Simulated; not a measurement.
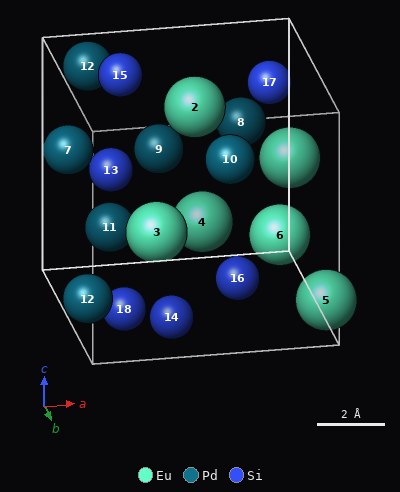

**Figure 1.** The structure as given in the input (spheres-only view of the cell of the calculation, seen at an oblique angle; atoms are numbered from 1 in the order of the input). An atom can appear more than once, as a periodic image.

# Molecular dynamics of EuPdSi (part 1 of 8)

System: EuPdSi (disordered cell, 18 atoms in the cell).
Method: DFT PBEsol, scalar-relativistic, plane waves, PAW, spin-polarised.

The structure derives from a Materials Project entry. It belongs to a series of runs on one base structure; here: quench, thermostat set-point from 2400 to 300 K. Figures and captions count atoms from 1; the log counts them from 0 in places.

**The input**
```yaml
crystal:
  lattice:
    - [7.6151448876, 0.0, 0.0]
    - [0.0, 7.6151448876, 0.0]
    - [0.0, 0.0, 7.6151448876]
  atoms:
    - { symbol: Eu, position: [0.8488180969, 0.7593899924, 0.7205186775], spin: 7.38 }
    - { symbol: Eu, position: [0.5424370936, 0.3671916696, 0.8056862236], spin: 7.38 }
    - { symbol: Eu, position: [0.4078531997, 0.2681555327, 0.2377951625], spin: 7.38 }
    - { symbol: Eu, position: [0.466257971, 0.8968480658, 0.5326583375], spin: 7.38 }
    - { symbol: Eu, position: [0.9562713673, 0.9593045493, 0.1804331041], spin: 7.38 }
    - { symbol: Eu, position: [0.8794800316, 0.4090773498, 0.2452051455], spin: 7.38 }
    - { symbol: Pd, position: [0.0848521439, 0.0936035443, 0.547790873] }
    - { symbol: Pd, position: [0.614822993, 0.9396837394, 0.9666114096] }
    - { symbol: Pd, position: [0.32015294, 0.7474826989, 0.7975827432] }
    - { symbol: Pd, position: [0.7260755133, 0.1720837787, 0.4858076947] }
    - { symbol: Pd, position: [0.1348506497, 0.6788364831, 0.4472945917] }
    - { symbol: Pd, position: [0.1205543638, 0.3085791352, 0.9918378619] }
    - { symbol: Si, position: [0.1973957293, 0.3957586261, 0.5753759025] }
    - { symbol: Si, position: [0.3476705418, 0.866179671, 0.1194017431] }
    - { symbol: Si, position: [0.3027358408, 0.0630093857, 0.8405290195] }
    - { symbol: Si, position: [0.6366350096, 0.7615818271, 0.2204981075] }
    - { symbol: Si, position: [0.8985954422, 0.1089396719, 0.7771206379] }
    - { symbol: Si, position: [0.204858506, 0.6219455308, 0.067435793] }
basis:
  ecutwfc: 420
kpoints:
  mp_grid: { grid: [1, 1, 1] }
hamiltonian:
  xc: pbesol
scf:
  occupations: { method: gaussian, width: 0.1 }
  lower_state_search: "off"
  convergence: { dr2_threshold: 1.0e-06 }
output:
  forces: true
  stress: true
  eigenvalues: true
  populations: true
magnetization:
  spin_polarized: true
md:
  timestep: 3.0
  n_steps: 158
  ensemble: nvt_langevin
  friction: 0.04
  temperature: 2400
  initial_velocities: maxwell_boltzmann
  seed: 278
  temperature_schedule: [{ n_steps: 158, end_temperature: 300 }]
```

Run on 8 threads of Arm Neoverse V1, 24 GiB of memory available, shared host.

Launch command:
```bash
dft run input.yaml --threads 8 --pin off --max-ram 14336MiB --backend cpu --events-out ev --progress --plain --runs-dir out
```

**The program's output**
```
Warning: md: disabling space-group detection — thermal motion breaks the input geometry's symmetry, so no spatial operation reduces the k-mesh or symmetrises the density; time reversal is kept, so that k and −k are solved as one point where they differ and the mesh holds both, and exact exchange and, on two spinor components, a DFT+U term hold to it where the run has them: on two components no moment then forms, and a state that bears one, which a typed moment (crystal.atoms[].spin; refused beside efield: under a hybrid functional) reaches, can lie lower, under hf by electronvolts; crystal.symmetry.detect: false (a key that needs symmetry detection or time reversal refuses this as the deck is read) with time_reversal: false beside it drops time reversal too
Warning: scf.convergence.dr2_threshold = 1e-6 eV is looser than this run's default, which is 1e-7 eV or tighter. The error in the forces grows as the threshold's square root, so leave the key out unless less accurate forces are enough
Warning: output.stress: scf.convergence.dr2_threshold = 1e-6 eV is looser than the 1.8e-9 eV advised for a printed stress (1e-10 eV for each atom of the cell: 18). What an SCF threshold leaves in a stress goes as its square root, and in the free energy as the threshold itself, and one threshold admits the most on a small cell: of the crystals measured, under no hybrid functional and no lock of the moments, on runs that ended without the residual-converged pass, on stresses that held no estimate of that error, the worst erred by over 100 MPa in a component at 1e-7 eV an atom and by under 5 at 1e-10. Set scf.convergence.dr2_threshold to 1.8e-9 eV or tighter. The threshold is an SCF's pass mark: one that does not reach it within its budget of iterations ends unconverged, or closes short of it on a stop that the run arms, and scf.convergence.dr2_threshold's page says what that costs each kind of run
Eu: projections on atomic orbitals take those of the free atom [Kr 4d10] 4f7 5s2 5p6 5d0 6s2, of charge +0.00 (hamiltonian.pseudopotentials.projection_atoms); the dataset's partial waves leave at most 1.0e-3 of an orbital's norm unspanned inside its sphere
Engine: dft, aarch64-unknown-linux-gnu
Pseudopotentials: kind: paw
Pseudopotential: Eu, paw, valence charge 17, recommended cutoff 420 eV (normal), Eu.paw
Pseudopotential: Pd, paw, valence charge 18, recommended cutoff 420 eV (normal), Pd.paw
Pseudopotential: Si, paw, valence charge 4, recommended cutoff 420 eV (normal), Si.paw
Functional definition: PBEsol
  exchange = pbesol_x
  correlation = pbesol_c
Crystal: 18 atoms, lattice volume = 441.606 Å³
Basis set: ecut = 420 eV, 8601 PW (Γ), exchange–correlation on 108×108×108 points (8 copies of the dense FFT grid, shifted against one another)
Bands: 167, of which v1, the nominal top of the filled ones, is band 117 counted from 1 (116 counted from 0)
Symmetry: 1 space group operations
k-points: 1
Non-local potential: Eu, projectors of the file, l = 0: 3, l = 1: 2, l = 2: 2, l = 3: 3
Non-local potential: Pd, projectors of the file, l = 0: 2, l = 1: 2, l = 2: 2, l = 3: 1
Non-local potential: Si, projectors of the file, l = 0: 2, l = 1: 2, l = 2: 2
PAW form: soft (Blöchl's): semilocal exchange-correlation on the pseudo side does not see the compensation charge
PAW frozen core: Eu, regenerated for the run's functional, and the local potential with it (the file was generated under x = pbe(κ = 0.804, μ = 0.2195149727645171), c = pbe(β = 0.06672455060314922))
PAW frozen core: Pd, regenerated for the run's functional, and the local potential with it (the file was generated under x = pbe(κ = 0.804, μ = 0.2195149727645171), c = pbe(β = 0.06672455060314922))
PAW frozen core: Si, regenerated for the run's functional, and the local potential with it (the file was generated under x = pbe(κ = 0.804, μ = 0.2195149727645171), c = pbe(β = 0.06672455060314922))
PAW one-centre angular grid: Eu, 590 points (default); XC on 64 Gauss nodes
PAW one-centre angular grid: Pd, 590 points (default); XC on 64 Gauss nodes
PAW one-centre angular grid: Si, 110 points (default); XC on 64 Gauss nodes
Initial density: superposition of atomic densities (chi_scale 0.1, normalization cell)
Starting moments: Σ|m| = 44.28 μB on 6 of 18 sites
Initial wavefunctions: pseudopotential atomic-orbital guess
Functional: x = pbesol(κ = 0.804, μ = 0.12345679012345678), c = pbesol(β = 0.046)
SCF iter   1: F=—  HF=-97179.799832 eV  |F-HF|=—  |Δ(HF+E_count)|=         —  Δρ=2.55e-1 (↑2.55e-1 ↓1.67e-1)  dr2=4.71e2  dr2_m=1.29e2  M=44.155 μB ∫|m|=46.002 μB  β_m=1.00  ethr=3.10e-3  ⟨swp⟩=6.5  Hψ=1314  notcnv=0
preconditioner: auto → Kerker (q_TF=auto, 2.454 Å⁻¹)  [metal: Δε(μ)=0.045 eV  Ē_g=7.868 eV  σ=0.100 eV  W_gap=0.25  n_scr=92 (ndim 8)  ℏωp=23.3 eV  f_vac=0.000  D(μ)=28.96/eV (n_scr^D=304)]
spin=Collinear: Kerker preconditioning applied to the charge; magnetization (m = ρ↑ − ρ↓) channel mixes plain (no charge-response kernel on spin).
SCF iter   2: F=—  HF=-97149.907533 eV  |F-HF|=—  |Δ(HF+E_count)|=    2.99e1  Δρ=2.85e-1 (↑2.85e-1 ↓6.58e-2)  dr2=5.83e2  dr2_m=5.88e1  M=33.754 μB ∫|m|=34.601 μB  β_m=0.30  ethr=3.10e-3  ⟨swp⟩=7.5  Hψ=986  notcnv=0  defer=37
SCF iter   3: F=—  HF=-97201.588841 eV  |F-HF|=—  |Δ(HF+E_count)|=    5.17e1  Δρ=3.91e-1 (↑3.91e-1 ↓3.87e-1)  dr2=2.29e3  dr2_m=1.95e2  M=14.005 μB ∫|m|=15.174 μB  β_m=0.30  ethr=3.10e-3  ⟨swp⟩=5.0  Hψ=944  notcnv=0  defer=45
SCF iter   4: F=—  HF=-97174.375325 eV  |F-HF|=—  |Δ(HF+E_count)|=    2.72e1  Δρ=2.97e-1 (↑2.78e-1 ↓2.97e-1)  dr2=1.47e3  dr2_m=6.38e1  M=21.239 μB ∫|m|=21.885 μB  β_m=0.30  ethr=3.10e-3  ⟨swp⟩=4.0  Hψ=829  notcnv=0  defer=43
SCF iter   5: F=—  HF=-97158.369342 eV  |F-HF|=—  |Δ(HF+E_count)|=    1.60e1  Δρ=2.41e-1 (↑2.33e-1 ↓2.41e-1)  dr2=1.13e3  dr2_m=2.79e1  M=25.904 μB ∫|m|=26.558 μB  β_m=0.30  ethr=3.10e-3  ⟨swp⟩=6.0  Hψ=778  notcnv=0  defer=43
SCF iter   6: F=—  HF=-97158.898853 eV  |F-HF|=—  |Δ(HF+E_count)|=   5.30e-1  Δρ=2.30e-1 (↑2.30e-1 ↓1.66e-1)  dr2=4.74e2  dr2_m=7.62e1  M=35.524 μB ∫|m|=35.852 μB  β_m=0.30  ethr=3.10e-3  ⟨swp⟩=4.5  Hψ=713  notcnv=0  defer=57
SCF iter   7: F=—  HF=-97154.737364 eV  |F-HF|=—  |Δ(HF+E_count)|=    4.16e0  Δρ=1.88e-1 (↑1.88e-1 ↓1.53e-1)  dr2=1.32e1  dr2_m=1.16e2  M=41.807 μB ∫|m|=42.294 μB  β_m=1.00  ethr=3.10e-3  ⟨swp⟩=3.5  Hψ=664  notcnv=0  defer=48
SCF iter   8: F=—  HF=-97137.749120 eV  |F-HF|=—  |Δ(HF+E_count)|=    1.70e1  Δρ=4.93e-2 (↑4.93e-2 ↓1.46e-2)  dr2=1.01e1  dr2_m=3.48e0  M=41.997 μB ∫|m|=42.713 μB  β_m=0.30  ethr=3.10e-3  ⟨swp⟩=5.0  Hψ=859  notcnv=0  defer=44
SCF iter   9: F=—  HF=-97164.904211 eV  |F-HF|=—  |Δ(HF+E_count)|=    2.72e1  Δρ=3.00e-1 (↑3.00e-1 ↓1.06e-2)  dr2=5.23e2  dr2_m=8.78e1  M=37.614 μB ∫|m|=37.905 μB  β_m=0.30  ethr=3.10e-3  ⟨swp⟩=5.5  Hψ=1001  notcnv=0  defer=48
SCF iter  10: F=—  HF=-97161.383928 eV  |F-HF|=—  |Δ(HF+E_count)|=    3.52e0  Δρ=2.45e-1 (↑2.45e-1 ↓4.52e-2)  dr2=4.67e2  dr2_m=4.09e1  M=37.519 μB ∫|m|=37.854 μB  β_m=0.30  ethr=3.10e-3  ⟨swp⟩=5.5  Hψ=634  notcnv=0  defer=47
SCF iter  11: F=—  HF=-97159.594957 eV  |F-HF|=—  |Δ(HF+E_count)|=    1.79e0  Δρ=9.53e-2 (↑9.53e-2 ↓6.82e-2)  dr2=1.12e1  dr2_m=2.55e1  M=42.238 μB ∫|m|=43.003 μB  β_m=1.00  ethr=3.10e-3  ⟨swp⟩=4.0  Hψ=655  notcnv=0  defer=46
SCF iter  12: F=—  HF=-97162.672217 eV  |F-HF|=—  |Δ(HF+E_count)|=    3.08e0  Δρ=3.04e-1 (↑3.04e-1 ↓2.97e-1)  dr2=1.14e3  dr2_m=1.62e2  M=26.707 μB ∫|m|=27.685 μB  β_m=0.30  ethr=3.10e-3  ⟨swp⟩=5.0  Hψ=860  notcnv=0  defer=39
SCF iter  13: F=—  HF=-97159.640475 eV  |F-HF|=—  |Δ(HF+E_count)|=    3.03e0  Δρ=1.06e-1 (↑1.06e-1 ↓7.54e-2)  dr2=1.01e1  dr2_m=3.20e1  M=42.240 μB ∫|m|=42.993 μB  β_m=1.00  ethr=3.10e-3  ⟨swp⟩=4.0  Hψ=840  notcnv=0  defer=42
SCF iter  14: F=—  HF=-97159.608658 eV  |F-HF|=—  |Δ(HF+E_count)|=   3.18e-2  Δρ=2.90e-1 (↑2.90e-1 ↓7.99e-3)  dr2=4.80e2  dr2_m=8.46e1  M=37.494 μB ∫|m|=38.005 μB  β_m=0.30  ethr=3.10e-3  ⟨swp⟩=4.0  Hψ=687  notcnv=0  defer=39
SCF iter  15: F=—  HF=-97158.137617 eV  |F-HF|=—  |Δ(HF+E_count)|=    1.47e0  Δρ=1.43e-1 (↑1.43e-1 ↓3.72e-2)  dr2=9.62e1  dr2_m=2.62e1  M=40.090 μB ∫|m|=40.691 μB  β_m=0.30  ethr=3.10e-3  ⟨swp⟩=4.0  Hψ=860  notcnv=0  defer=43
SCF iter  16: F=—  HF=-97160.765560 eV  |F-HF|=—  |Δ(HF+E_count)|=    2.63e0  Δρ=6.62e-2 (↑6.62e-2 ↓2.81e-2)  dr2=8.58e0  dr2_m=8.67e0  M=42.122 μB ∫|m|=42.857 μB  β_m=0.30  ethr=3.10e-3  ⟨swp⟩=4.0  Hψ=847  notcnv=0  defer=41
SCF iter  17: F=—  HF=-97161.364490 eV  |F-HF|=—  |Δ(HF+E_count)|=   5.99e-1  Δρ=5.24e-2 (↑5.24e-2 ↓1.99e-2)  dr2=6.70e0  dr2_m=4.96e0  M=42.323 μB ∫|m|=43.101 μB  β_m=1.00  ethr=3.10e-3  ⟨swp⟩=4.0  Hψ=626  notcnv=0  defer=41
SCF iter  18: F=—  HF=-97161.434332 eV  |F-HF|=—  |Δ(HF+E_count)|=   6.98e-2  Δρ=3.14e-2 (↑3.14e-2 ↓4.28e-3)  dr2=5.36e0  dr2_m=9.14e-1  M=42.322 μB ∫|m|=43.111 μB  β_m=0.30  ethr=2.86e-3  ⟨swp⟩=3.5  Hψ=379  notcnv=0  defer=41
Mixer restart at iter 18: flushing history
spin-set hold released at iteration 18 (site moments' squared step at or under half its running peak, from the soft ceiling on): the magnetisation degrees of freedom join the quasi-Newton model from the next iteration; the mixer history was flushed
SCF iter  19: F=—  HF=-97161.138326 eV  |F-HF|=—  |Δ(HF+E_count)|=   2.96e-1  Δρ=5.84e-2 (↑5.84e-2 ↓4.45e-3)  dr2=1.75e1  dr2_m=3.54e0  M=40.317 μB ∫|m|=41.156 μB  β_m=0.17  ethr=2.29e-3  ⟨swp⟩=3.5  Hψ=563  notcnv=0  defer=40  recentre
SCF iter  20: F=—  HF=-97161.220458 eV  |F-HF|=—  |Δ(HF+E_count)|=   8.21e-2  Δρ=2.53e-2 (↑2.53e-2 ↓3.46e-3)  dr2=3.67e0  dr2_m=5.96e-1  M=42.160 μB ∫|m|=42.903 μB  β_m=0.20  ethr=2.29e-3  ⟨swp⟩=4.5  Hψ=742  notcnv=0  defer=41
SCF iter  21: F=—  HF=-97161.257508 eV  |F-HF|=—  |Δ(HF+E_count)|=   3.70e-2  Δρ=5.85e-2 (↑5.85e-2 ↓2.33e-3)  dr2=1.78e1  dr2_m=3.53e0  M=41.188 μB ∫|m|=41.842 μB  β_m=0.35  ethr=1.57e-3  ⟨swp⟩=3.5  Hψ=607  notcnv=0  defer=41  recentre
SCF iter  22: F=—  HF=-97161.120649 eV  |F-HF|=—  |Δ(HF+E_count)|=   1.37e-1  Δρ=1.98e-2 (↑1.98e-2 ↓2.54e-3)  dr2=2.25e0  dr2_m=3.78e-1  M=42.184 μB ∫|m|=42.919 μB  β_m=0.33  ethr=1.57e-3  ⟨swp⟩=3.5  Hψ=664  notcnv=0  defer=38
SCF iter  23: F=—  HF=-97161.059330 eV  |F-HF|=—  |Δ(HF+E_count)|=   6.13e-2  Δρ=2.58e-2 (↑2.58e-2 ↓1.63e-3)  dr2=3.62e0  dr2_m=6.66e-1  M=41.759 μB ∫|m|=42.470 μB  β_m=0.24  ethr=9.60e-4  ⟨swp⟩=4.0  Hψ=590  notcnv=0  defer=42
SCF iter  24: F=—  HF=-97160.996274 eV  |F-HF|=—  |Δ(HF+E_count)|=   6.31e-2  Δρ=1.31e-2 (↑1.31e-2 ↓1.60e-3)  dr2=1.13e0  dr2_m=1.65e-1  M=42.010 μB ∫|m|=42.760 μB  β_m=0.18  ethr=9.60e-4  ⟨swp⟩=3.5  Hψ=624  notcnv=0  defer=43
SCF iter  25: F=—  HF=-97160.959868 eV  |F-HF|=—  |Δ(HF+E_count)|=   3.64e-2  Δρ=6.71e-3 (↑6.71e-3 ↓1.30e-3)  dr2=3.17e-1  dr2_m=4.19e-2  M=41.953 μB ∫|m|=42.710 μB  β_m=0.34  ethr=4.82e-4  ⟨swp⟩=3.0  Hψ=546  notcnv=0  defer=43
SCF iter  26: F=—  HF=-97160.983099 eV  |F-HF|=—  |Δ(HF+E_count)|=   2.32e-2  Δρ=1.98e-2 (↑1.98e-2 ↓8.48e-4)  dr2=1.99e0  dr2_m=4.06e-1  M=41.591 μB ∫|m|=42.292 μB  β_m=0.27  ethr=1.35e-4  ⟨swp⟩=3.0  Hψ=661  notcnv=0  defer=43  recentre
SCF iter  27: F=—  HF=-97160.941606 eV  |F-HF|=—  |Δ(HF+E_count)|=   4.15e-2  Δρ=3.54e-3 (↑3.54e-3 ↓8.85e-4)  dr2=1.04e-1  dr2_m=1.17e-2  M=41.906 μB ∫|m|=42.658 μB  β_m=0.24  ethr=1.35e-4  ⟨swp⟩=3.5  Hψ=645  notcnv=0  defer=38
SCF iter  28: F=—  HF=-97160.942886 eV  |F-HF|=—  |Δ(HF+E_count)|=   1.28e-3  Δρ=5.21e-3 (↑5.21e-3 ↓4.46e-4)  dr2=1.47e-1  dr2_m=2.78e-2  M=41.814 μB ∫|m|=42.555 μB  β_m=0.25  ethr=4.46e-5  ⟨swp⟩=2.5  Hψ=584  notcnv=0  defer=39
SCF iter  29: F=—  HF=-97160.941148 eV  |F-HF|=—  |Δ(HF+E_count)|=   1.74e-3  Δρ=4.02e-3 (↑4.02e-3 ↓3.89e-4)  dr2=7.29e-2  dr2_m=1.66e-2  M=41.775 μB ∫|m|=42.516 μB  β_m=0.30  ethr=4.46e-5  ⟨swp⟩=4.0  Hψ=361  notcnv=0  defer=39
SCF iter  30: F=—  HF=-97160.939756 eV  |F-HF|=—  |Δ(HF+E_count)|=   1.39e-3  Δρ=2.26e-3 (↑2.26e-3 ↓3.55e-4)  dr2=3.33e-2  dr2_m=5.03e-3  M=41.907 μB ∫|m|=42.661 μB  β_m=0.26  ethr=3.12e-5  ⟨swp⟩=1.5  Hψ=369  notcnv=0  defer=38
SCF iter  31: F=—  HF=-97160.939390 eV  |F-HF|=—  |Δ(HF+E_count)|=   3.66e-4  Δρ=1.11e-3 (↑1.11e-3 ↓2.00e-4)  dr2=8.27e-3  dr2_m=1.29e-3  M=41.883 μB ∫|m|=42.639 μB  β_m=0.25  ethr=1.42e-5  ⟨swp⟩=3.0  Hψ=324  notcnv=0  defer=38
SCF iter  32: F=—  HF=-97160.939649 eV  |F-HF|=—  |Δ(HF+E_count)|=   2.58e-4  Δρ=1.06e-3 (↑1.06e-3 ↓1.38e-4)  dr2=6.75e-3  dr2_m=1.17e-3  M=41.893 μB ∫|m|=42.651 μB  β_m=0.20  ethr=3.53e-6  ⟨swp⟩=1.5  Hψ=297  notcnv=0  defer=38
SCF iter  33: F=—  HF=-97160.939643 eV  |F-HF|=—  |Δ(HF+E_count)|=   6.38e-6  Δρ=5.51e-4 (↑5.51e-4 ↓1.03e-4)  dr2=2.13e-3  dr2_m=3.18e-4  M=41.909 μB ∫|m|=42.669 μB  β_m=0.18  ethr=2.89e-6  ⟨swp⟩=1.0  Hψ=296  notcnv=0  defer=38
SCF iter  34: F=—  HF=-97160.939655 eV  |F-HF|=—  |Δ(HF+E_count)|=   1.27e-5  Δρ=5.50e-4 (↑5.50e-4 ↓9.35e-5)  dr2=1.87e-3  dr2_m=3.10e-4  M=41.914 μB ∫|m|=42.674 μB  β_m=0.15  ethr=9.09e-7  ⟨swp⟩=1.5  Hψ=321  notcnv=0  defer=38
SCF iter  35: F=—  HF=-97160.939627 eV  |F-HF|=—  |Δ(HF+E_count)|=   2.86e-5  Δρ=2.00e-4 (↑2.00e-4 ↓7.81e-5)  dr2=2.91e-4  dr2_m=4.61e-5  M=41.918 μB ∫|m|=42.679 μB  β_m=0.31  ethr=7.99e-7  ⟨swp⟩=1.0  Hψ=296  notcnv=0  defer=38
SCF iter  36: F=—  HF=-97160.939660 eV  |F-HF|=—  |Δ(HF+E_count)|=   3.39e-5  Δρ=2.75e-4 (↑2.75e-4 ↓6.46e-5)  dr2=4.91e-4  dr2_m=8.08e-5  M=41.920 μB ∫|m|=42.681 μB  β_m=0.31  ethr=1.24e-7  ⟨swp⟩=2.0  Hψ=366  notcnv=0  defer=38
SCF iter  37: F=—  HF=-97160.939685 eV  |F-HF|=—  |Δ(HF+E_count)|=   2.44e-5  Δρ=3.81e-4 (↑3.81e-4 ↓4.44e-5)  dr2=7.57e-4  dr2_m=1.50e-4  M=41.921 μB ∫|m|=42.683 μB  β_m=0.24  ethr=1.24e-7  ⟨swp⟩=2.0  Hψ=340  notcnv=0  defer=38
SCF iter  38: F=—  HF=-97160.939668 eV  |F-HF|=—  |Δ(HF+E_count)|=   1.66e-5  Δρ=2.36e-4 (↑2.36e-4 ↓4.08e-5)  dr2=3.34e-4  dr2_m=5.64e-5  M=41.924 μB ∫|m|=42.687 μB  β_m=0.19  ethr=1.24e-7  ⟨swp⟩=1.5  Hψ=378  notcnv=0  defer=38
SCF iter  39: F=—  HF=-97160.939663 eV  |F-HF|=—  |Δ(HF+E_count)|=   4.74e-6  Δρ=1.03e-4 (↑1.03e-4 ↓2.60e-5)  dr2=6.84e-5  dr2_m=1.12e-5  M=41.922 μB ∫|m|=42.684 μB  β_m=0.20  ethr=1.24e-7  ⟨swp⟩=1.5  Hψ=318  notcnv=0  defer=38
SCF iter  40: F=—  HF=-97160.939663 eV  |F-HF|=—  |Δ(HF+E_count)|=   2.68e-7  Δρ=4.55e-5 (↑4.55e-5 ↓2.51e-5)  dr2=3.30e-5  dr2_m=1.57e-6  M=41.923 μB ∫|m|=42.685 μB  β_m=0.27  ethr=2.92e-8  ⟨swp⟩=1.0  Hψ=296  notcnv=0  defer=38
SCF iter  41: F=—  HF=-97160.939664 eV  |F-HF|=—  |Δ(HF+E_count)|=   9.40e-7  Δρ=1.08e-4 (↑1.08e-4 ↓1.93e-5)  dr2=7.56e-5  dr2_m=1.19e-5  M=41.924 μB ∫|m|=42.686 μB  β_m=0.22  ethr=1.41e-8  ⟨swp⟩=2.0  Hψ=319  notcnv=0  defer=38  recentre
SCF iter  42: F=—  HF=-97160.939663 eV  |F-HF|=—  |Δ(HF+E_count)|=   7.94e-7  Δρ=6.21e-5 (↑6.21e-5 ↓1.74e-5)  dr2=2.62e-5  dr2_m=3.94e-6  M=41.923 μB ∫|m|=42.686 μB  β_m=0.20  ethr=1.41e-8  ⟨swp⟩=1.5  Hψ=320  notcnv=0  defer=38
SCF iter  43: F=—  HF=-97160.939664 eV  |F-HF|=—  |Δ(HF+E_count)|=   3.75e-7  Δρ=5.54e-5 (↑5.54e-5 ↓1.32e-5)  dr2=1.72e-5  dr2_m=3.51e-6  M=41.924 μB ∫|m|=42.686 μB  β_m=0.16  ethr=1.12e-8  ⟨swp⟩=1.5  Hψ=297  notcnv=0  defer=38
SCF iter  44: F=—  HF=-97160.939665 eV  |F-HF|=—  |Δ(HF+E_count)|=   9.67e-7  Δρ=2.89e-5 (↑2.89e-5 ↓1.03e-5)  dr2=5.03e-6  dr2_m=9.86e-7  M=41.924 μB ∫|m|=42.686 μB  β_m=0.24  ethr=7.36e-9  ⟨swp⟩=1.0  Hψ=296  notcnv=0  defer=38
SCF iter  45: F=—  HF=-97160.939666 eV  |F-HF|=—  |Δ(HF+E_count)|=   1.49e-6  Δρ=2.67e-5 (↑2.67e-5 ↓6.48e-6)  dr2=4.04e-6  dr2_m=8.09e-7  M=41.924 μB ∫|m|=42.686 μB  β_m=0.22  ethr=2.15e-9  ⟨swp⟩=2.0  Hψ=470  notcnv=0  defer=38
```

Time and hardware: the PBEsol dynamics run behind this (18 atoms in its input) needed 12 min on 8 threads of Arm Neoverse V1. The machine was shared with other jobs. The program was a development build.
